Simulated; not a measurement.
Geometry relaxation of Co₃Si₆F (part 1 of 3)

Co₃Si₆F (slab, 10 atoms in the cell), computed with DFT PBEsol, scalar-relativistic, plane waves, PAW, no spin polarisation.

The structure derives from an entry of the Crystallography Open Database. The input holds or restrains some coordinates. Forces given for the steps count only the free coordinates. It belongs to a series of runs on one base structure; here: F put at a top Si site.

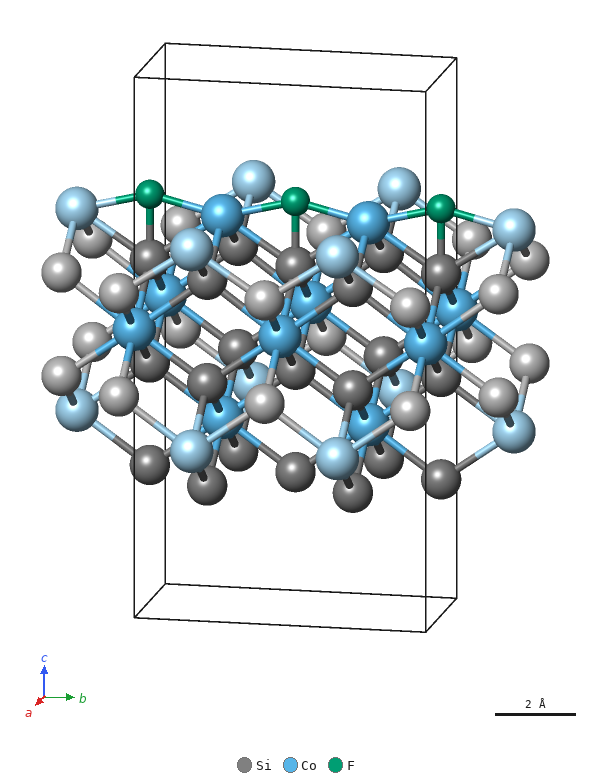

Fig. 1: The starting structure (ball-and-stick view of the 1 × 2 repeat of the cell, with the vacuum cut short, seen slightly off an axis; neighbours outside the cell are drawn fainter). An atom can appear more than once, as a periodic image.

**The input**
```yaml
crystal:
  lattice:
    - [3.756510376, 0.0, 0.0]
    - [0.0, 3.756510376, 0.0]
    - [0.0, 0.0, 25.6406349011]
  atoms:
    - { symbol: Si, position: [0.5, 0.0, 0.3315050517] }
    - { symbol: Si, position: [0.0, 0.5, 0.3315050517] }
    - { symbol: Co, position: [0.5, 0.5, 0.3833027933] }
    - { symbol: Si, position: [0.0, 0.5, 0.4351005349] }
    - { symbol: Si, position: [0.5, 0.0, 0.4351005349] }
    - { symbol: Co, position: [0.0, 0.0, 0.486070364] }
    - { symbol: Si, position: [0.5, 0.0, 0.5396633356] }
    - { symbol: Si, position: [0.0, 0.5, 0.5396633356] }
    - { symbol: Co, position: [0.5, 0.5, 0.5874255773] }
    - { symbol: F, position: [0.5, 0.0, 0.6053658506] }
basis:
  ecutwfc: 420
kpoints:
  mp_grid: { grid: [8, 8, 1] }
hamiltonian:
  xc: pbesol
scf:
  occupations: { method: gaussian, width: 0.1 }
output:
  forces: true
  eigenvalues: true
  write_density: true
  write_potential: true
  elf: true
  volumetric_format: npy
relax:
  adjacent_minimum: "off"
  f_tol: 0.03
  max_steps: 70
  constraints: [{ sites: [0, 1, 2, 3, 4] }]
efield:
  axis: 3
  dipole_correction: true
  ramp_width: 0.04
```

Run on 2 threads of Intel Xeon (Granite Rapids), 32 GiB of memory available, shared host.

Run as:
```bash
dft run input.yaml --threads 2 --pin off --max-ram 5120MiB --backend cpu --events-out ev --progress --plain --runs-dir out
```

**Output**
```
Engine: dft, x86_64-unknown-linux-gnu
Pseudopotentials: kind: paw
Pseudopotential: Si, paw, valence charge 4, recommended cutoff 420 eV (normal), Si.paw
Pseudopotential: Co, paw, valence charge 17, recommended cutoff 420 eV (normal), Co.paw
Pseudopotential: F, paw, valence charge 7, recommended cutoff 420 eV (normal), F.paw
Functional definition: PBEsol
  exchange = pbesol_x
  correlation = pbesol_c
Crystal: 10 atoms, lattice volume = 361.824 Å³
Basis set: ecut = 420 eV, 7061 PW (Γ), exchange–correlation on 54×54×360 points (8 copies of the dense FFT grid, shifted against one another)
Bands: 51, of which v1, the nominal top of the filled ones, is band 41 counted from 1 (40 counted from 0)
Symmetry: 4 space group operations
Space group: Pmm2 (ITA 25), of the structure as read, at distance tolerance 7.1e-5 Å
k-points: 25 of 64
Non-local potential: Si, projectors of the file, l = 0: 2, l = 1: 2, l = 2: 2
Non-local potential: Co, projectors of the file, l = 0: 3, l = 1: 2, l = 2: 3, l = 3: 1
Non-local potential: F, projectors of the file, l = 0: 2, l = 1: 2, l = 2: 1
PAW form: soft (Blöchl's): semilocal exchange-correlation on the pseudo side does not see the compensation charge
PAW frozen core: Si, regenerated for the run's functional, and the local potential with it (the file was generated under x = pbe(κ = 0.804, μ = 0.2195149727645171), c = pbe(β = 0.06672455060314922))
PAW frozen core: Co, regenerated for the run's functional, and the local potential with it (the file was generated under x = pbe(κ = 0.804, μ = 0.2195149727645171), c = pbe(β = 0.06672455060314922))
PAW frozen core: F, regenerated for the run's functional, and the local potential with it (the file was generated under x = pbe(κ = 0.804, μ = 0.2195149727645171), c = pbe(β = 0.06672455060314922))
PAW one-centre angular grid: Si, 110 points (default); XC on 64 Gauss nodes
PAW one-centre angular grid: Co, 590 points (default); XC on 64 Gauss nodes
PAW one-centre angular grid: F, 110 points (default); XC on 64 Gauss nodes
Initial density: superposition of atomic densities (neutral atoms: chi_scale 0, normalization atom), corrected by the library's trained network
Initial wavefunctions: pseudopotential atomic-orbital guess
Functional: x = pbesol(κ = 0.804, μ = 0.12345679012345678), c = pbesol(β = 0.046)
SCF iter   1: F=—  HF=-19808.439522 eV  |F-HF|=—  |Δ(HF+E_count)|=         —  Δρ=1.10e-2  dr2=8.03e-1  ethr=1.77e-3  p=0.098 e·Å  D=4.88e-2 V/Å  ΔV_dip=-1.25 eV  dr2_dipole=1.08e-1  V_vac-E_F(+/−)=3.44/4.69 eV  ⟨swp⟩=11.6  Hψ=7022  notcnv=0  defer=8
efield: sawtooth ramp at fractional position 0.9484 (placed from the atoms, in the widest stretch of the axis that holds none; the zero of the levels goes with the place), width 0.0400; the density the first Hamiltonian is built on has a dipole p = 0.098 e·Å; the dipole correction subtracts the counter field D = 4.88e-2 V/Å, which shifts the + side's vacuum level by -1.25 eV against the − side's; the planar-averaged density in the ramp window peaks in size at 8.2e-6 e/Å³
preconditioner: auto → LDOS  [metal: Δε(μ)=0.014 eV  Ē_g=7.016 eV  σ=0.100 eV  W_gap=0.08  n_scr=60 (ndim 8)  ℏωp=14.6 eV  f_vac=0.605  D(μ)=6.75/eV (n_scr^D=42)  β→1.0]
SCF iter   2: F=—  HF=-19808.414913 eV  |F-HF|=—  |Δ(HF+E_count)|=   2.46e-2  Δρ=1.04e-2  dr2=2.40e-1  ethr=9.79e-4  p=0.073 e·Å  D=3.67e-2 V/Å  ΔV_dip=-0.94 eV  dr2_dipole=3.10e-4  V_vac-E_F(+/−)=3.83/4.78 eV  ⟨swp⟩=2.6  Hψ=2303  notcnv=0  defer=86
SCF iter   3: F=—  HF=-19808.391930 eV  |F-HF|=—  |Δ(HF+E_count)|=   2.30e-2  Δρ=4.50e-3  dr2=6.29e-2  ethr=2.93e-4  p=0.081 e·Å  D=4.04e-2 V/Å  ΔV_dip=-1.04 eV  dr2_dipole=4.93e-3  V_vac-E_F(+/−)=3.74/4.78 eV  ⟨swp⟩=2.1  Hψ=1919  notcnv=0  defer=86
SCF iter   4: F=—  HF=-19808.387933 eV  |F-HF|=—  |Δ(HF+E_count)|=   4.00e-3  Δρ=1.83e-3  dr2=1.13e-2  ethr=7.67e-5  p=0.080 e·Å  D=3.98e-2 V/Å  ΔV_dip=-1.02 eV  dr2_dipole=7.56e-4  V_vac-E_F(+/−)=3.76/4.78 eV  ⟨swp⟩=2.0  Hψ=1860  notcnv=0  defer=86
SCF iter   5: F=—  HF=-19808.386698 eV  |F-HF|=—  |Δ(HF+E_count)|=   1.24e-3  Δρ=6.71e-4  dr2=1.48e-3  ethr=1.38e-5  p=0.078 e·Å  D=3.90e-2 V/Å  ΔV_dip=-1.00 eV  dr2_dipole=1.93e-5  V_vac-E_F(+/−)=3.78/4.78 eV  ⟨swp⟩=1.9  Hψ=1704  notcnv=0  defer=86
SCF iter   6: F=—  HF=-19808.386985 eV  |F-HF|=—  |Δ(HF+E_count)|=   2.87e-4  Δρ=4.18e-4  dr2=6.06e-4  ethr=1.80e-6  p=0.077 e·Å  D=3.85e-2 V/Å  ΔV_dip=-0.99 eV  dr2_dipole=7.95e-6  V_vac-E_F(+/−)=3.80/4.78 eV  ⟨swp⟩=2.1  Hψ=1813  notcnv=0  defer=86
SCF iter   7: F=—  HF=-19808.387050 eV  |F-HF|=—  |Δ(HF+E_count)|=   6.59e-5  Δρ=1.52e-4  dr2=7.51e-5  ethr=7.38e-7  p=0.077 e·Å  D=3.83e-2 V/Å  ΔV_dip=-0.98 eV  dr2_dipole=8.02e-7  V_vac-E_F(+/−)=3.80/4.78 eV  ⟨swp⟩=2.0  Hψ=1543  notcnv=0  defer=86
SCF iter   8: F=—  HF=-19808.387066 eV  |F-HF|=—  |Δ(HF+E_count)|=   1.60e-5  Δρ=1.28e-4  dr2=6.94e-5  ethr=2.74e-8  p=0.076 e·Å  D=3.81e-2 V/Å  ΔV_dip=-0.98 eV  dr2_dipole=8.13e-6  V_vac-E_F(+/−)=3.81/4.78 eV  ⟨swp⟩=26.3  Hψ=16042  notcnv=0
SCF iter   9: F=-19808.387071 eV  HF=-19808.387073 eV  |F-HF|=1.93e-6  |Δ(HF+E_count)|=   6.06e-6  Δρ=6.63e-5  dr2=1.91e-5  ethr=2.74e-8  p=0.076 e·Å  D=3.80e-2 V/Å  ΔV_dip=-0.98 eV  dr2_dipole=1.29e-6  V_vac-E_F(+/−)=3.81/4.78 eV  ⟨swp⟩=16.3  Hψ=12640  notcnv=0
SCF 1 converged in 9 iterations: F = -19808.387071 eV  dr2 = 1.91e-5
  greatest PAW one-centre occupation: 1.003 electrons in one spin orbital (limit 2), on the Co atom at site 8 (counted from 0), in its partial waves of l = 1
relax step   1: F+E_penalty+E_count = -19808.38707060 eV  Δ(F+E_penalty+E_count) = +0.000e0 eV  max|allowed force component| = 4.154e0 eV/Å  Δτ_max = 0.0000 Å  (9 SCF iters, dr2 threshold 2.25e-5 eV, accepted)
Initial density: handed on by an earlier stage of this run
Initial wavefunctions: those handed on with the density
iter 1 solved again at ethr=1.40e-4 eV; its pass at ethr=3.10e-3 eV (dr2=1.15e-1 eV) is discarded
SCF iter   1: F=—  HF=-19808.652588 eV  |F-HF|=—  |Δ(HF+E_count)|=         —  Δρ=4.64e-3  dr2=1.25e-1  ethr=1.40e-4  p=0.076 e·Å  D=3.80e-2 V/Å  ΔV_dip=-0.98 eV  dr2_dipole=2.07e-2  V_vac-E_F(+/−)=3.83/4.80 eV  ⟨swp⟩=2.0  Hψ=3740  notcnv=0  defer=83
efield: sawtooth ramp at fractional position 0.9484 (handed on by an earlier solve), width 0.0400; the density the first Hamiltonian is built on has a dipole p = 0.076 e·Å; the dipole correction subtracts the counter field D = 3.80e-2 V/Å, which shifts the + side's vacuum level by -0.98 eV against the − side's; the planar-averaged density in the ramp window peaks in size at 3.9e-6 e/Å³
preconditioner: auto → LDOS  [metal: Δε(μ)=0.042 eV  Ē_g=7.069 eV  σ=0.100 eV  W_gap=0.23  n_scr=60 (ndim 8)  ℏωp=14.6 eV  f_vac=0.605  D(μ)=6.17/eV (n_scr^D=34)  β→1.0]
SCF iter   2: F=—  HF=-19808.643590 eV  |F-HF|=—  |Δ(HF+E_count)|=   9.00e-3  Δρ=4.00e-3  dr2=3.27e-2  ethr=1.40e-4  p=0.068 e·Å  D=3.39e-2 V/Å  ΔV_dip=-0.87 eV  dr2_dipole=6.58e-4  V_vac-E_F(+/−)=3.90/4.77 eV  ⟨swp⟩=2.0  Hψ=1960  notcnv=0  defer=83
SCF iter   3: F=—  HF=-19808.637617 eV  |F-HF|=—  |Δ(HF+E_count)|=   5.97e-3  Δρ=2.39e-3  dr2=1.63e-2  ethr=3.99e-5  p=0.066 e·Å  D=3.32e-2 V/Å  ΔV_dip=-0.85 eV  dr2_dipole=2.99e-5  V_vac-E_F(+/−)=3.92/4.78 eV  ⟨swp⟩=2.5  Hψ=2119  notcnv=0  defer=83
SCF iter   4: F=—  HF=-19808.636313 eV  |F-HF|=—  |Δ(HF+E_count)|=   1.30e-3  Δρ=8.19e-4  dr2=2.17e-3  ethr=1.99e-5  p=0.065 e·Å  D=3.27e-2 V/Å  ΔV_dip=-0.84 eV  dr2_dipole=2.59e-7  V_vac-E_F(+/−)=3.94/4.78 eV  ⟨swp⟩=1.6  Hψ=1329  notcnv=0  defer=84
SCF iter   5: F=—  HF=-19808.636431 eV  |F-HF|=—  |Δ(HF+E_count)|=   1.18e-4  Δρ=6.94e-4  dr2=1.42e-3  ethr=2.65e-6  p=0.064 e·Å  D=3.22e-2 V/Å  ΔV_dip=-0.83 eV  dr2_dipole=8.13e-6  V_vac-E_F(+/−)=3.95/4.77 eV  ⟨swp⟩=2.1  Hψ=1814  notcnv=0  defer=84
SCF iter   6: F=—  HF=-19808.636564 eV  |F-HF|=—  |Δ(HF+E_count)|=   1.32e-4  Δρ=2.43e-4  dr2=2.65e-4  ethr=1.73e-6  p=0.063 e·Å  D=3.16e-2 V/Å  ΔV_dip=-0.81 eV  dr2_dipole=2.72e-5  V_vac-E_F(+/−)=3.96/4.77 eV  ⟨swp⟩=2.0  Hψ=1411  notcnv=0  defer=83
SCF iter   7: F=-19808.636640 eV  HF=-19808.636644 eV  |F-HF|=3.65e-6  |Δ(HF+E_count)|=   8.01e-5  Δρ=8.97e-5  dr2=3.12e-5  ethr=1.22e-7  p=0.063 e·Å  D=3.15e-2 V/Å  ΔV_dip=-0.81 eV  dr2_dipole=1.07e-6  V_vac-E_F(+/−)=3.97/4.77 eV  ⟨swp⟩=24.9  Hψ=15121  notcnv=0
SCF 2 converged in 7 iterations: F = -19808.636640 eV  dr2 = 3.12e-5
relax step   2: F+E_penalty+E_count = -19808.63663998 eV  Δ(F+E_penalty+E_count) = -2.496e-1 eV  max|allowed force component| = 3.470e0 eV/Å  Δτ_max = 0.0418 Å  (7 SCF iters, dr2 threshold 1.00e-4 eV, accepted)
iter 1 solved again at ethr=1.58e-3 eV; its pass at ethr=3.10e-3 eV (dr2=1.29e0 eV) is discarded
SCF iter   1: F=—  HF=-19809.423943 eV  |F-HF|=—  |Δ(HF+E_count)|=         —  Δρ=1.82e-2  dr2=1.35e0  ethr=1.58e-3  p=0.063 e·Å  D=3.15e-2 V/Å  ΔV_dip=-0.81 eV  dr2_dipole=1.43e-1  V_vac-E_F(+/−)=4.03/4.84 eV  ⟨swp⟩=1.1  Hψ=5088  notcnv=0  defer=67
efield: sawtooth ramp at fractional position 0.9484 (handed on by an earlier solve), width 0.0400; the density the first Hamiltonian is built on has a dipole p = 0.063 e·Å; the dipole correction subtracts the counter field D = 3.15e-2 V/Å, which shifts the + side's vacuum level by -0.81 eV against the − side's; the planar-averaged density in the ramp window peaks in size at 1.0e-5 e/Å³
preconditioner: auto → LDOS  [metal: Δε(μ)=0.023 eV  Ē_g=7.006 eV  σ=0.100 eV  W_gap=0.13  n_scr=60 (ndim 8)  ℏωp=14.6 eV  f_vac=0.606  D(μ)=4.60/eV (n_scr^D=12)  β→1.0]
SCF iter   2: F=—  HF=-19809.339843 eV  |F-HF|=—  |Δ(HF+E_count)|=   8.41e-2  Δρ=1.95e-2  dr2=1.01e0  ethr=1.58e-3  p=-0.003 e·Å  D=-1.61e-3 V/Å  ΔV_dip=0.04 eV  dr2_dipole=2.06e-5  V_vac-E_F(+/−)=4.82/4.78 eV  ⟨swp⟩=3.3  Hψ=2403  notcnv=0  defer=66
SCF iter   3: F=—  HF=-19809.231930 eV  |F-HF|=—  |Δ(HF+E_count)|=   1.08e-1  Δρ=9.50e-3  dr2=2.77e-1  ethr=1.24e-3  p=-0.006 e·Å  D=-2.76e-3 V/Å  ΔV_dip=0.07 eV  dr2_dipole=1.02e-2  V_vac-E_F(+/−)=4.85/4.78 eV  ⟨swp⟩=2.4  Hψ=2170  notcnv=0  defer=72
SCF iter   4: F=—  HF=-19809.217885 eV  |F-HF|=—  |Δ(HF+E_count)|=   1.40e-2  Δρ=2.89e-3  dr2=2.41e-2  ethr=3.37e-4  p=-0.011 e·Å  D=-5.46e-3 V/Å  ΔV_dip=0.14 eV  dr2_dipole=1.44e-4  V_vac-E_F(+/−)=4.92/4.78 eV  ⟨swp⟩=2.0  Hψ=1562  notcnv=0  defer=73
SCF iter   5: F=—  HF=-19809.216496 eV  |F-HF|=—  |Δ(HF+E_count)|=   1.39e-3  Δρ=4.46e-4  dr2=4.77e-4  ethr=2.94e-5  p=-0.014 e·Å  D=-7.20e-3 V/Å  ΔV_dip=0.18 eV  dr2_dipole=5.93e-6  V_vac-E_F(+/−)=4.96/4.77 eV  ⟨swp⟩=2.0  Hψ=1810  notcnv=0  defer=75
SCF iter   6: F=—  HF=-19809.216931 eV  |F-HF|=—  |Δ(HF+E_count)|=   4.35e-4  Δρ=3.82e-4  dr2=3.77e-4  ethr=5.82e-7  p=-0.016 e·Å  D=-7.89e-3 V/Å  ΔV_dip=0.20 eV  dr2_dipole=7.56e-6  V_vac-E_F(+/−)=4.97/4.77 eV  ⟨swp⟩=2.7  Hψ=2316  notcnv=0  defer=75
SCF iter   7: F=—  HF=-19809.217016 eV  |F-HF|=—  |Δ(HF+E_count)|=   8.51e-5  Δρ=1.63e-4  dr2=8.71e-5  ethr=1.22e-7  p=-0.016 e·Å  D=-8.11e-3 V/Å  ΔV_dip=0.21 eV  dr2_dipole=6.43e-6  V_vac-E_F(+/−)=4.98/4.77 eV  ⟨swp⟩=26.8  Hψ=15106  notcnv=0
SCF iter   8: F=-19809.217036 eV  HF=-19809.217047 eV  |F-HF|=1.10e-5  |Δ(HF+E_count)|=   3.12e-5  Δρ=5.92e-5  dr2=1.28e-5  ethr=1.06e-7  p=-0.017 e·Å  D=-8.27e-3 V/Å  ΔV_dip=0.21 eV  dr2_dipole=1.17e-6  V_vac-E_F(+/−)=4.98/4.77 eV  ⟨swp⟩=18.1  Hψ=13957  notcnv=0
SCF 3 converged in 8 iterations: F = -19809.217036 eV  dr2 = 1.28e-5
  greatest PAW one-centre occupation: 1.002 electrons in one spin orbital (limit 2), on the Co atom at site 8 (counted from 0), in its partial waves of l = 1
relax step   3: F+E_penalty+E_count = -19809.21703607 eV  Δ(F+E_penalty+E_count) = -5.804e-1 eV  max|allowed force component| = 1.372e0 eV/Å  Δτ_max = 0.1949 Å  (8 SCF iters, dr2 threshold 1.00e-4 eV, accepted)
iter 1 solved again at ethr=7.36e-4 eV; its pass at ethr=3.10e-3 eV (dr2=6.03e-1 eV) is discarded
```
